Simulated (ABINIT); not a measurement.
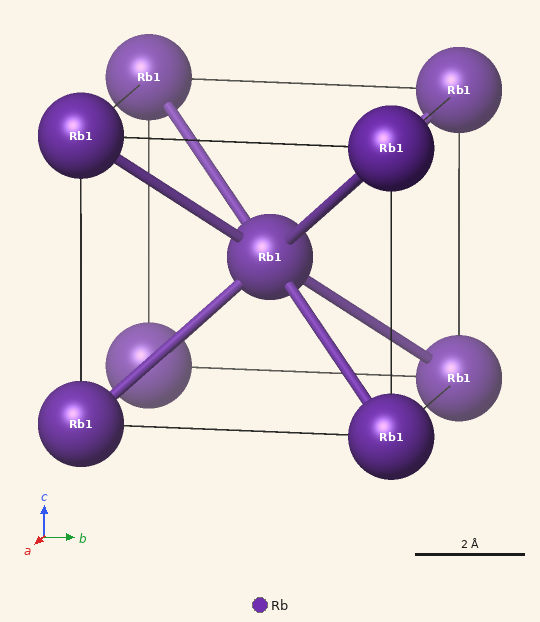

*The structure as given in the input (ball-and-stick view of the cell 2 times as large as that of the calculation, set on its symmetry axes, seen slightly off an axis; atoms are numbered from 1 in the order of the input). An atom can appear more than once, as a periodic image.*

Near neighbours in the periodic cell (some may lie outside the picture): Rb has 8 Rb at 4.92 Å.

Positron calculation, with input and output: Rb (part 1 of 2)

- system: Rb (1 atom in the cell)
- method: Kohn-Sham DFT of a periodic cell, LDA, JTH PAW LDA v2.0, no spin polarisation (ABINIT 10.8.3)

The structure derives from a Materials Project entry. The geometry was changed: volume scaled by 0.96.

### The input
```
ndtset 2

pp_dirpath "./"
pseudos "Rb.LDA_PW-JTH.xml"

acell 3*1.0
rprim
    -5.5077601048     5.5077601048     5.0908038030
     5.5077601048    -5.5077601048     5.0908038030
     5.5077601048     5.5077601048    -5.0908038030
ntypat 1
znucl 37
natom 1
typat 1
chkprim 0
chksymtnons 0
tolsym 1.0e-6
xred
            0.0            0.0            0.0

ecut 326.536635 eV
pawecutdg 24.0

ixc 7

nstep 80
nline 3

iomode 3
prteig 0
prtebands 0
prtwf 0

kptopt1 1
ngkpt1 5 5 5
nshiftk1 1
shiftk1 0.0 0.0 0.0
nband1 9
occopt1 3
tsmear1 0.1 eV
tolvrs1 1.0e-10
prtden1 1

positron2 1
ixcpositron2 11
getden2 1
kptopt2 0
nkpt2 1
kpt2 0.0 0.0 0.0
nband2 1
occopt2 2
occ2 1.0
posocc2 1.0
toldfe2 1.0e-7
nline2 10
nnsclo2 2
optforces2 0
optstress2 0
prtden2 0
```

Run on 1 thread of Intel Xeon (Granite Rapids), 32 GiB of memory available, shared host.

Launched with:
```bash
abinit run.abi > log 2>&1
```

### The program's output
```
.Version 10.8.3 of ABINIT
 DATASET    1 : space group I4/m m m (#139); Bravais tI (body-center tetrag.)
================================================================================
 Values of the parameters that define the memory need for DATASET  1.
     intxc =       0    ionmov =       0      iscf =      17    lmnmax =      13
     lnmax =       5     mgfft =      30  mpssoang =       3    mqgrid =    3001
     natom =       1  nloc_mem =       2    nspden =       1   nspinor =       1
    nsppol =       1      nsym =      16    n1xccc =       1    ntypat =       1
    occopt =       3   xclevel =       1
       mpw =        1234          nfft =       27000          nkpt =          18
 PAW method is used; the additional fine FFT grid is defined by:
   mgfftf=        45    nfftf =     91125
================================================================================
================================================================================

 DATASET    2 : space group I4/m m m (#139); Bravais tI (body-center tetrag.)
================================================================================
 Values of the parameters that define the memory need for DATASET  2.
     intxc =       0    ionmov =       0      iscf =      17    lmnmax =      13
     lnmax =       5     mgfft =      30  mpssoang =       3    mqgrid =    3001
     natom =       1  nloc_mem =       2    nspden =       1   nspinor =       1
    nsppol =       1      nsym =      16    n1xccc =       1    ntypat =       1
    occopt =       2   xclevel =       1
       mpw =         600          nfft =       27000          nkpt =           1
 PAW method is used; the additional fine FFT grid is defined by:
   mgfftf=        45    nfftf =     91125
================================================================================
================================================================================

--------------------------------------------------------------------------------
------------- Echo of variables that govern the present computation ------------
--------------------------------------------------------------------------------
 -outvars: echo values of preprocessed input variables --------
            acell      1.0000000000E+00  1.0000000000E+00  1.0000000000E+00 Bohr
              amu      8.54678000E+01
          chkprim           0
      chksymtnons           0
             ecut      1.20000000E+01 Hartree
           getden1          0
           getden2          1
              ixc           7
      ixcpositron1          1
      ixcpositron2         11
           jdtset        1    2
           kptopt1          1
           kptopt2          0
         kptrlatt        5    0    0      0    5    0      0    0    5
          kptrlen1     4.65261018E+01
          kptrlen2     3.00000000E+01
            natom           1
            nband1          9
            nband2          1
           ndtset           2
            ngfft          30      30      30
          ngfftdg          45      45      45
             nkpt1         18
             nkpt2          1
            nline1          3
            nline2         10
           nnsclo1          0
           nnsclo2          2
            nstep          80
             nsym          16
           ntypat           1
           occopt1          3
           occopt2          2
        optforces1          2
        optforces2          0
        optstress1          1
        optstress2          0
        pawecutdg      2.40000000E+01 Hartree
         positron1          0
         positron2          1
           prtden1          1
           prtden2          0
        prtebands           0
           prteig           0
            prtwf           0
            rprim     -5.5077601048E+00  5.5077601048E+00  5.0908038030E+00
                       5.5077601048E+00 -5.5077601048E+00  5.0908038030E+00
                       5.5077601048E+00  5.5077601048E+00 -5.0908038030E+00
           shiftk1     0.00000000E+00  0.00000000E+00  0.00000000E+00
           shiftk2     5.00000000E-01  5.00000000E-01  5.00000000E-01
          spgroup         139
           toldfe1     0.00000000E+00 Hartree
           toldfe2     1.00000000E-07 Hartree
           tolsym      1.00000000E-06
           tolvrs1     1.00000000E-10
           tolvrs2     0.00000000E+00
           tsmear1     3.67493222E-03 Hartree
           tsmear2     1.00000000E-02 Hartree
            typat      1
           useylm           1
            znucl       37.00000

================================================================================

 chkinp: Checking input parameters for consistency, jdtset=   1.

 chkinp: Checking input parameters for consistency, jdtset=   2.

================================================================================
== DATASET  1 ==================================================================

--- !DatasetInfo
iteration_state: {dtset: 1, }
dimensions: {natom: 1, nkpt: 18, mband: 9, nsppol: 1, nspinor: 1, nspden: 1, mpw: 1234, }
cutoff_energies: {ecut:  12.0, pawecutdg:  24.0, }
electrons: {nelect:   9.00000000E+00, charge:   0.00000000E+00, occopt:   3.00000000E+00, tsmear:   3.67493222E-03, }
meta: {optdriver: 0, ionmov: 0, optcell: 0, iscf: 17, paral_kgb: 0, }
...

 Exchange-correlation functional for the present dataset will be:
  LDA: Perdew-Wang 92 LSD fit to Ceperley-Alder data - ixc=7
  J.P.Perdew and Y.Wang, PRB 45, 13244 (1992)

 Real(R)+Recip(G) space primitive vectors, cartesian coordinates (Bohr,Bohr^-1):
 R(1)= -5.5077601  5.5077601  5.0908038  G(1)=  0.0000000  0.0907810  0.0982163
 R(2)=  5.5077601 -5.5077601  5.0908038  G(2)=  0.0907810  0.0000000  0.0982163
 R(3)=  5.5077601  5.5077601 -5.0908038  G(3)=  0.0907810  0.0907810  0.0000000
 Unit cell volume ucvol=  6.1772671E+02 bohr^3
 Angles (23,13,12)=  1.07416089E+02  1.07416089E+02  1.13664635E+02 degrees

 Coarse grid specifications (used for wave-functions):

 getcut: wavevector=  0.0000  0.0000  0.0000  ngfft=  30  30  30
         ecut(hartree)=     12.000   => boxcut(ratio)=   2.06911

 Fine grid specifications (used for densities):

 getcut: wavevector=  0.0000  0.0000  0.0000  ngfft=  45  45  45
         ecut(hartree)=     24.000   => boxcut(ratio)=   2.14502

--- Pseudopotential description ------------------------------------------------
- pspini: atom type   1  psp file is ./Rb.LDA_PW-JTH.xml
 Pseudopotential format is: paw10
 basis_size (lnmax)=  5 (lmn_size= 13), orbitals=   0   0   1   1   2
 Spheres core radius: rc_sph= 2.31324876
 Shapefunction is BESSEL type: shapef(r,l)=aa(1,l)*jl(q(1,l)*r)+aa(2,l)*jl(q(2,l)*r)
 Radius for shape functions =  1.75956284
 Compensation charge density is not taken into account in XC energy/potential

   4.46312809E+02                                ecore*ucvol(ha*bohr**3)
--------------------------------------------------------------------------------

================================================================================

--- !BeginCycle
iteration_state: {dtset: 1, }
solver: {iscf: 17, nstep: 80, nline: 3, wfoptalg: 10, }
tolerances: {tolvrs: 1.00E-10, }
...

     iter   Etot(hartree)      deltaE(h)  residm     nres2
 ETOT  1  -24.448818757306    -2.445E+01 4.378E-02 2.782E-01
 ETOT  2  -24.490178931362    -4.136E-02 7.784E-03 1.834E-01
 ETOT  3  -24.489397784086     7.811E-04 6.655E-04 5.726E-02
 ETOT  4  -24.489186733747     2.111E-04 5.080E-04 5.469E-03
 ETOT  5  -24.489179631274     7.102E-06 6.894E-04 3.471E-04
 ETOT  6  -24.489182042655    -2.411E-06 4.368E-04 5.402E-04
 ETOT  7  -24.489179277698     2.765E-06 3.794E-04 2.636E-05
 ETOT  8  -24.489179210814     6.688E-08 1.586E-04 5.101E-07
 ETOT  9  -24.489179219836    -9.022E-09 1.117E-04 1.394E-06
 ETOT 10  -24.489179213097     6.740E-09 1.017E-04 1.778E-08
 ETOT 11  -24.489179213176    -7.932E-11 5.320E-05 5.062E-10
 ETOT 12  -24.489179213204    -2.847E-11 6.559E-05 2.858E-09
 ETOT 13  -24.489179213180     2.381E-11 3.265E-05 7.791E-11

 At SCF step   13       nres2   =  7.79E-11 < tolvrs=  1.00E-10 =>converged.

 Cartesian components of stress tensor (hartree/bohr^3)
  sigma(1 1)=  1.64614225E-05  sigma(3 2)=  0.00000000E+00
  sigma(2 2)=  1.64614225E-05  sigma(3 1)=  0.00000000E+00
  sigma(3 3)=  1.83998787E-05  sigma(2 1)=  0.00000000E+00

--- !ResultsGS
iteration_state: {dtset: 1, }
comment   : Summary of ground state results
lattice_vectors:
- [ -5.5077601,   5.5077601,   5.0908038, ]
- [  5.5077601,  -5.5077601,   5.0908038, ]
- [  5.5077601,   5.5077601,  -5.0908038, ]
lattice_lengths: [   9.30522,    9.30522,    9.30522, ]
lattice_angles: [107.416, 107.416, 113.665, ] # degrees, (23, 13, 12)
lattice_volume:   6.1772671E+02
convergence: {deltae:  2.381E-11, res2:  7.791E-11, residm:  3.265E-05, diffor: null, }
etotal    :  -2.44891792E+01
entropy   :   0.00000000E+00
fermie    :  -1.66137551E-02
cartesian_stress_tensor: # hartree/bohr^3
- [  1.64614225E-05,   0.00000000E+00,   0.00000000E+00, ]
- [  0.00000000E+00,   1.64614225E-05,   0.00000000E+00, ]
- [  0.00000000E+00,   0.00000000E+00,   1.83998787E-05, ]
pressure_GPa:  -5.0332E-01
xred      :
- [  0.0000E+00,   0.0000E+00,   0.0000E+00, Rb]
cartesian_forces: # hartree/bohr
- [ -0.00000000E+00,  -0.00000000E+00,  -0.00000000E+00, ]
force_length_stats: {min:   0.00000000E+00, max:   0.00000000E+00, mean:   0.00000000E+00, }
...

 Integrated electronic density in atomic spheres:
 ------------------------------------------------
 Atom  Sphere_radius  Integrated_density
    1        2.31325          6.85859956

================================================================================
```

Timing: the ABINIT run behind this needed 4.2 s (wall time) on one thread of Intel Xeon 6975P-C (Granite Rapids). The machine was shared with other jobs.
